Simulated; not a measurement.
# The self-interstitial O_i (4-fold void) in ThSiO4 (I4_1/amd) at charge −1, part 2 of 2

Wanted: the geometry of O_i (4-fold void) at charge −1 in ThSiO4 (I4_1/amd), and the states that it brings. We take a cell of 48 host atoms with 1 O put in.

Plane-wave PAW DFT, PBEsol; relaxation and single points of a defect supercell at fixed charge in a uniform background.

So far: Starting point; Relaxing the atoms, PBEsol.

## (2) Relaxing the atoms, PBEsol (continued)

Level of this step: plane-wave PAW DFT, PBEsol; relaxation of all atoms of a defect supercell at fixed charge in a uniform background.

Relaxation path:

| step | energy less that of the first step (eV) | largest force component (eV/Å) |
| --- | --- | --- |
| 1 | 0.0000 | 3.7422 |
| 2 | -3.0431 | 2.3039 |
| 3 | -4.1400 | 0.5962 |
| 4 | -4.2587 | 0.5087 |
| 5 | -4.3720 | 0.4087 |
| 6 | -4.4396 | 0.3361 |
| 7 | -4.4769 | 0.2941 |
| 8 | -4.5243 | 0.5052 |
| 9 | -4.5884 | 0.4616 |
| 10 | -4.6258 | 0.3391 |
| 11 | -4.6922 | 0.1219 |
| 12 | -4.6945 | 0.0341 |
| 13 | -4.6947 | 0.0053 |

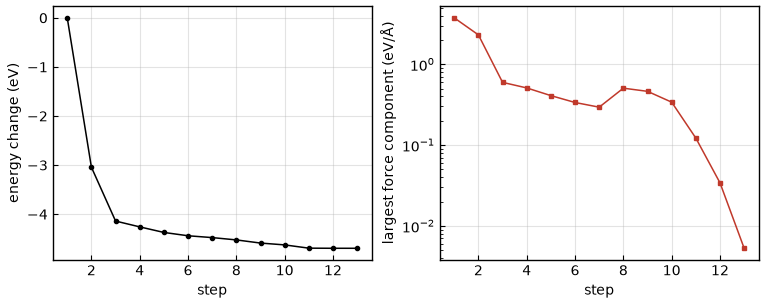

Energy and largest force along the relaxation.

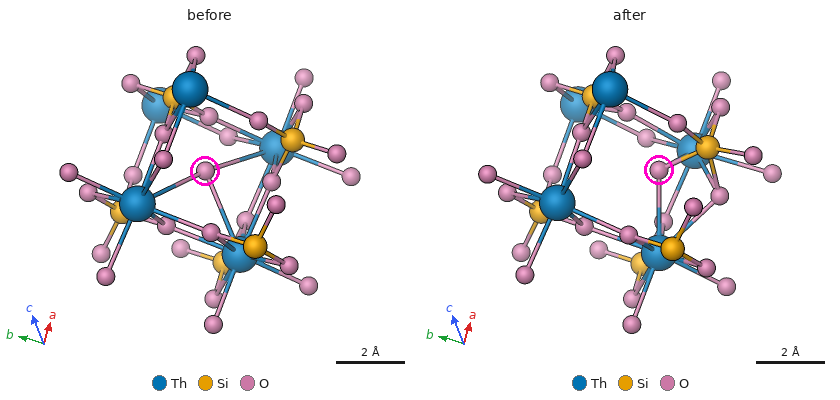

Before and after: the atoms that start within 5 Å of the centre. O49, which moves most, is ringed if it is among them.

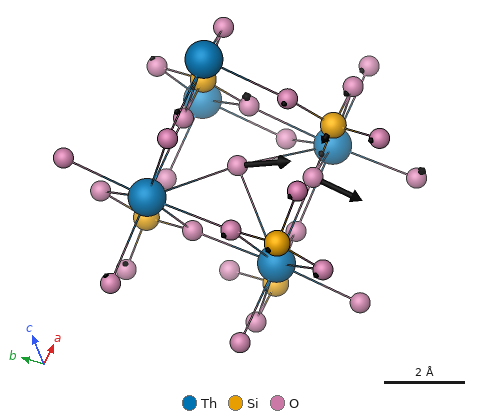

Displacements in the relaxation from the typed sites near the centre, exaggerated, the mean shift taken out; the longest in the cell stands for 1.06 Å.

The atoms that moved most (Å, from the sites as typed, ahead of the random displacement, the mean shift of all atoms taken out):

| atom | dx | dy | dz | length |
| --- | --- | --- | --- | --- |
| O49 | -0.869 | 0.380 | -0.482 | 1.063 |
| O24 | -0.951 | -0.027 | 0.046 | 0.952 |
| Si16 | 0.037 | -0.218 | 0.073 | 0.233 |
| O32 | 0.103 | 0.138 | 0.091 | 0.195 |
| O17 | -0.026 | 0.145 | 0.092 | 0.174 |
| O35 | 0.094 | 0.042 | 0.047 | 0.113 |
| Th5 | 0.039 | -0.085 | -0.054 | 0.108 |
| O25 | 0.034 | -0.098 | -0.015 | 0.105 |

The largest force component ends at 0.0053 eV/Å, within the tolerance of 0.02 eV/Å. The energy fell by 4.69 eV, counted from the randomly displaced start.

Neighbours of O49 at the end:

| atom | distance (Å) |
| --- | --- |
| Si16 | 1.780 |
| O24 | 1.977 |
| Th4 | 2.481 |
| O39 | 2.527 |
| Th5 | 2.538 |
| O32 | 2.565 |
| O25 | 2.649 |
| O35 | 2.685 |

Among the atoms that came to bonding distance: Si16–O49 1.78 Å (from 2.98).

## (3) Levels and charges at this geometry

The relaxed structure is kept and the sampling changed to a 2×2×2 shifted mesh. This run also reports how far each state near the gap is spread, and the spin density at the nuclei.

The sampling is now a 2×2×2 shifted mesh.

qm1_M1.point/input.yaml reads:

```yaml
crystal:
  checkpoint: "../qm1_M1.relax.run"
  host: checkpoint
total_charge: -1
basis:
  ecutwfc: 420
  xc_grid: 2
hamiltonian:
  xc: pbesol
kpoints:
  mp_grid: { grid: [2, 2, 2], shift: [0.5, 0.5, 0.5] }
magnetization:
  spin_polarized: true
  initial_magnetization: 1
  spin_locking: { lock_magnetization: hard }
scf:
  occupations: { method: fermi_dirac, width: 0.01 }
  max_iter: 100
output:
  forces: true
  eigenvalues: true
  charged_corrections:
    epsilon: [3.7, 3.7, 3.93]
    static_epsilon: [13.47, 13.47, 11.97]
    defect_position: [0.75, 0.75, 0.515796]
  eigenstates: { localisation: true }
  populations: true
  efg: {}
checkpoint:
  read: "../qm1_M1.relax.run"
  write: "../qm1_M1.point.run"
  compress: false
  write_wavefunctions: false
  write_every: 100000
```

The run is started by

```sh
dft run input.yaml --threads 4 --pin off --max-ram 7536MiB --backend cpu --events-out ev --progress --plain --runs-dir out
```

Numbers of over 12 decimals in the logs are rounded to 6 here.

The log of the run:

```text
[...]
crystal.checkpoint: the structure is that of <dir>, a `relax` run, at its step 13: its result, under pbesol at a charge of -1 e; 49 atoms read, 0 with a starting moment; crystal.structure_sha256 for this input is
Th: projections on atomic orbitals take those of the free atom [Xe 4f14 5d10] 5f0 6s2 6p6 6d2 7s2, of charge +0.00 (hamiltonian.pseudopotentials.projection_atoms); [...]
Th: output.efg is read without spin–orbit coupling, which moves field gradients at and beside such atoms by some per cent and up to a factor of two; PAW files take it under magnetization.noncollinear and magnetization.spin_orbit
[...]
Crystal: 49 atoms, lattice volume = 640.664 Å³
Basis set: ecut = 420 eV, 12505 PW (Γ), exchange–correlation on 128×128×144 points (8 copies of the dense FFT grid, shifted against one another)
Bands: 213, of which v1, the nominal top of the filled ones, is band 164 counted from 1 (163 counted from 0)
Symmetry: 1 space group operations
[...]
k-points: 4 of 8 (time reversal used)
[...]
Stability of the state it starts from, as read at its close in the collinear treatment: not read negative (Ritz values of 1 − χ₀K, real part plus size of imaginary part, from 0.99 to 1.1, by its mixing steps under no symmetry); [...]
Starting moments: Σ|m| = 1 μB on 49 of 49 sites; this step starts from the density that it was given
[...]
iter 1 solved again at ethr=6.14e-7 eV; its pass at ethr=3.10e-3 eV (dr2=2.01e-3 eV) is discarded
[...]
SCF iter   6: F=-127997.056506 eV  HF=-127997.056506 eV  |F-HF|=8.15e-10  |Δ(HF+E_count)|=   1.09e-7  Δρ=1.31e-6 (↑1.01e-6 ↓1.31e-6)  dr2=2.91e-8  dr2_m=1.25e-9  M=1.000 μB ∫|m|=1.127 μB  ethr=3.06e-11  ⟨swp⟩=5.2  Hψ=6391  notcnv=0
SCF 1 converged in 6 iterations: F = -127997.056506 eV  dr2 = 2.91e-8
[...]
SCF converged after 6 iterations
[...]
Magnetization: 1.0000 μB (164.0000 up, 163.0000 down)
Absolute magnetization: 1.1286 μB (∫|ρ↑−ρ↓|, with the PAW one-centre terms)
[...]
Per-site moments (μB) at R_I (Å): [(0.000347855, 0.969496), (-0.000239268, 0.975901), (0.000343479, 0.970242), [... 46 left out ...]
Free energy (F): -127997.056506 eV
[...]
Internal energy: -127997.056506 eV  (E = F + TS)
E sigma→0 (E₀):  -127997.056506 eV
Fermi energy:    9.560844 (↑ 10.807330, ↓ 9.165250) eV
[...]
--- Forces (eV/Å), atoms counted from 1 ---
  atom   1  Th     0.00433020    -0.01289490    -0.00384141
  atom   2  Th     0.00315895    -0.01954165    -0.00135271
  [... 1 atom left out ...]
  atom   4  Th     0.01352297    -0.00324807     0.01661368
  atom   5  Th    -0.01509815     0.01036904    -0.00304599
  [... 6 atoms left out ...]
  atom  12  Si     0.00804016    -0.00774551    -0.00157068
  [... 3 atoms left out ...]
  atom  16  Si    -0.00415261    -0.00228425     0.01056660
  [... 7 atoms left out ...]
  atom  24  O     -0.00967796     0.00540048     0.00403840
  [... 7 atoms left out ...]
  atom  32  O     -0.01089051     0.00913555     0.00369411
  [... 2 atoms left out ...]
  atom  35  O      0.00351223    -0.00895998    -0.00812494
  [... 7 atoms left out ...]
  atom  43  O     -0.00427832    -0.01186379    -0.00353520
  [... 1 atom left out ...]
  atom  45  O     -0.00787675     0.01579943    -0.00861886
  [... 3 atoms left out ...]
  atom  49  O      0.00981278     0.00589715    -0.00381281
  max |Σ_I F_I| component: 3.95e-5 eV/Å
--- PAW observables at the nuclei: V_zz in 10²¹ V/m², potentials from the cell's mean, atoms counted from 1 ---
  [... 6 lines on atoms farther from the defect left out ...]
  atom   4  Th V_zz =    +6.253013   η = 0.2689   by run symmetry: allowed
            electrostatic potential = -20414.941482 V   contact ρ = 31035274.818603 e/Å³   contact ρ_s (e/Å³): all electrons -0.912306, valence -0.922372
  atom   5  Th V_zz =   -11.257614   η = 0.6034   by run symmetry: allowed
[...]
atom  12  Si V_zz =    -2.098175   η = 0.5471   by run symmetry: allowed
[...]
atom  16  Si V_zz =    +2.138621   η = 0.3867   by run symmetry: allowed
[...]
atom  24  O  V_zz =    +7.671313   η = 0.6758   by run symmetry: allowed
[...]
atom  32  O  V_zz =    +5.133920   η = 0.1825   by run symmetry: allowed
[...]
atom  35  O  V_zz =    +5.149728   η = 0.2225   by run symmetry: allowed
[...]
atom  43  O  V_zz =    +5.109255   η = 0.2670   by run symmetry: allowed
[...]
atom  45  O  V_zz =    +4.889700   η = 0.1281   by run symmetry: allowed
[...]
atom  49  O  V_zz =    +7.623034   η = 0.6827   by run symmetry: allowed
[...]
F Makov-Payne    = n/a  (the rows are of the electrons' constant alone; dft place-levels tells what screens the charge)
[...]
--- Band table (eV; the first three rows and the last of 8) ---
[...]
[... further k-points left out ...]
--- Löwdin populations: 49 sites ---
  site symbol       q [e]    m [muB]
     0     Th     10.8475     0.0006
     1     Th     10.8371    -0.0006
  [... 1 atom left out ...]
     3     Th     10.8597    -0.0171
     4     Th     10.8615    -0.0191
  [... 6 atoms left out ...]
    11     Si      2.3630    -0.0011
  [... 3 atoms left out ...]
    15     Si      2.4081    -0.0184
  [... 7 atoms left out ...]
    23      O      6.4897     0.5020
  [... 7 atoms left out ...]
    31      O      6.6270     0.0078
  [... 2 atoms left out ...]
    34      O      6.6349     0.0203
  [... 7 atoms left out ...]
    42      O      6.6413     0.0012
  [... 1 atom left out ...]
    44      O      6.6349     0.0000
  [... 3 atoms left out ...]
    48      O      6.4904     0.5013
  spilling = 0.007324 (of n_electrons = 327.000000)
```

Run time: 66 s. Hardware: 4 threads of Arm Neoverse V2, shared host; peak memory 3.2 GiB.

Reading the cycles: dr2 is the Hartree energy of the density residual (eV), the measure of convergence; HF is the Harris–Foulkes estimate of the energy, which meets the free energy F at convergence.

Under PBEsol at a 2×2×2 shifted mesh the largest force component on this structure is 0.02 eV/Å.

From eigenstates.tsv, first k-point; energies on the run's zero. The participation number counts the atoms that a state is spread over, of 49; bands count from 0.

| spin | band | energy (eV) | occupation | participation | largest share on | share |
| --- | --- | --- | --- | --- | --- | --- |
| down | 157 | 7.437 | 1.00 | 23.7 | O21 | 0.07 |
| down | 158 | 7.573 | 1.00 | 15.0 | O44 | 0.14 |
| down | 159 | 7.622 | 1.00 | 20.5 | O27 | 0.12 |
| down | 160 | 7.669 | 1.00 | 19.1 | O27 | 0.11 |
| down | 161 | 7.748 | 1.00 | 16.2 | O25 | 0.12 |
| down | 162 | 8.050 | 1.00 | 7.6 | O24 | 0.24 |
| down | 163 | 10.293 | 0.00 | 2.6 | O49 | 0.43 |
| down | 164 | 12.815 | 0.00 | 10.7 | Th8 | 0.17 |
| down | 165 | 12.901 | 0.00 | 10.0 | Th8 | 0.19 |
| down | 166 | 12.945 | 0.00 | 6.4 | Th6 | 0.34 |
| down | 167 | 13.004 | 0.00 | 9.2 | Th8 | 0.24 |
| up | 158 | 7.545 | 1.00 | 13.7 | O44 | 0.16 |
| up | 159 | 7.574 | 1.00 | 17.4 | O27 | 0.13 |
| up | 160 | 7.621 | 1.00 | 22.7 | O27 | 0.10 |
| up | 161 | 7.675 | 1.00 | 23.2 | O25 | 0.12 |
| up | 162 | 7.888 | 1.00 | 11.1 | O24 | 0.14 |
| up | 163 | 8.832 | 1.00 | 2.8 | O49 | 0.42 |
| up | 164 | 12.813 | 0.00 | 10.7 | Th8 | 0.17 |
| up | 165 | 12.901 | 0.00 | 9.9 | Th8 | 0.19 |
| up | 166 | 12.944 | 0.00 | 6.4 | Th6 | 0.34 |
| up | 167 | 13.003 | 0.00 | 9.2 | Th8 | 0.24 |
| up | 168 | 13.038 | 0.00 | 10.2 | Th6 | 0.19 |

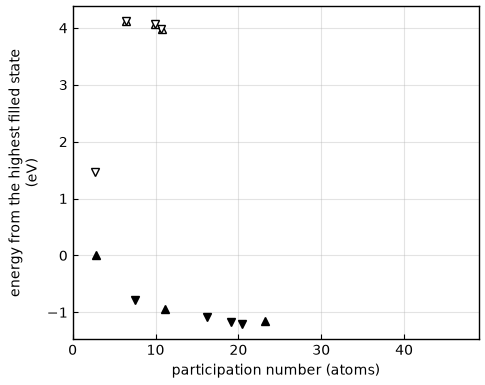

States next to the filling edge at the first k-point: energy against spread. Filled marks are occupied, open marks empty; triangles up and down are the spins.

Under PBEsol at the first k-point of a 2×2×2 shifted mesh, the highest filled state is spin up, spread over 3 of 49 atoms, and the lowest empty one, 1.46 eV above it, is spin down, spread over 3 of 49 atoms.

Valence electrons by atom (Löwdin), nearest atoms first, with the excess over far atoms of the same element, which can also hold differences between inequivalent host sites (the log counts sites from 0):

| atom | distance from the centre (Å) | electrons | excess |
| --- | --- | --- | --- |
| O49 | 1.06 | 6.490 | -0.152 |
| O43 | 2.06 | 6.641 | -0.001 |
| O35 | 2.08 | 6.635 | -0.007 |
| O32 | 2.20 | 6.627 | -0.015 |
| Si12 | 2.43 | 2.363 | -0.007 |
| Th4 | 2.62 | 10.860 | 0.018 |
| Si16 | 2.79 | 2.408 | 0.039 |
| Th5 | 2.87 | 10.862 | 0.020 |

The largest moments in the atoms' spheres: O24 0.41, O49 0.41, O33 0.02, O35 0.02, O17 0.01, O32 0.01 μB.

Isotropic hyperfine couplings from the contact spin densities (Fermi contact term with core polarisation, no dipolar part), the largest:

| atom | isotope | distance from the centre (Å) | contact spin density (e/Å³) | A (MHz) |
| --- | --- | --- | --- | --- |
| Si16 | 29Si | 2.79 | -0.237 | 31.2 |
| O24 | 17O | 2.91 | 0.228 | -20.4 |
| O49 | 17O | 1.06 | 0.227 | -20.4 |
| Th4 | 229Th | 2.62 | -0.912 | -19.5 |
| Th5 | 229Th | 2.87 | -0.563 | -12.0 |
| O33 | 17O | 5.57 | 0.0697 | -6.3 |
| O35 | 17O | 2.08 | 0.0695 | -6.2 |
| O17 | 17O | 4.73 | 0.0383 | -3.4 |
| O32 | 17O | 2.20 | 0.0379 | -3.4 |
| O40 | 17O | 4.63 | 0.0242 | -2.2 |

From the caveats of place-levels on the PBEsol run of this state at a 2×2×2 shifted mesh, each cut to its opening words:

- charge −1 (1 μB): its alignment with the host at atomic sites is doubtful: a part of the defect, O at [0.9382, 0.4871, 0.3799], stands 2.91 Å off the defect's place or the [...]
- charge −1 (1 μB): its displacements don't fall off away from the defect: farther atoms stand 0.046 Å off the host's places

## (4) Summary of results

| Item | Value |
| --- | --- |
| charge | −1 |
| total moment | 1.00 μB, locked in the input |
| energy gained in the first finished relaxation of this state as set up | 4.69 eV, from the start as set up |
| largest displacement from the places given at the start | 1.06 Å |
| neighbours of O49 | Si 1.78, O 1.98, Th 2.48, O 2.53, Th 2.54, O 2.56 Å |
| correction by place-levels, image charge and alignment (PBEsol) | -0.01 eV |
| highest filled state at the first k-point | spin up, spread over 3 of 49 atoms |
| lowest empty state at the first k-point | 1.46 eV above it, spin down, spread over 3 of 49 atoms |
| largest moment in an atom's sphere | 0.41 μB on O24; 1 other comes within a tenth of that |
| largest contact hyperfine coupling | 31 MHz (29Si, Si16) |

In words: At charge −1 the cell relaxes by 4.69 eV from its start (a figure that depends in part on that start) in its first finished relaxation; after the last one (PBEsol) atoms stand up to 1.06 Å from the places given at the start; at the first k-point the highest filled state is spread over 3 of 49 atoms and the lowest empty one lies 1.46 eV above it. place-levels (PBEsol) holds charge −1 at 1 μB, and puts (0/−1) at 2.13 eV and (−1/−2) at 2.41 eV above the valence top, with a gap of 4.98 eV. The energy fell by 4.695 eV from the randomly displaced start; against the sites as typed, O49 ends farthest off, by 1.06 Å, once the mean shift is taken out. O49 ends 1.06 Å from where it was put, so the defect's name tells the start alone. Against a neutral run at the same places, place-levels reads the difference in charge as narrow (1.02 Å where it is widest against the cell, wide from 1.36 Å); the carrier so read can be that of either run. Keep in mind: PBEsol makes the gap too small and tends to spread out bound carriers; spin–orbit coupling, which can matter with heavy atoms, is left out.

[Logs are printed without paths, hosts, clocks, repeated set-up lines and the standing remarks that a program may print on its own settings, such as how far it seeks lower states.]

[Hosts, paths, dates, database ids (printed as entryN), source tags and the programs' standing remarks are cut or masked in the printed files.]

[A defect's name tells the site on which it was built; relaxed atoms can leave that site.]

[For some hosts the program warned that the k-mesh of the response run may be too coarse for force constants and the static dielectric constant; such warnings are not shown here.]
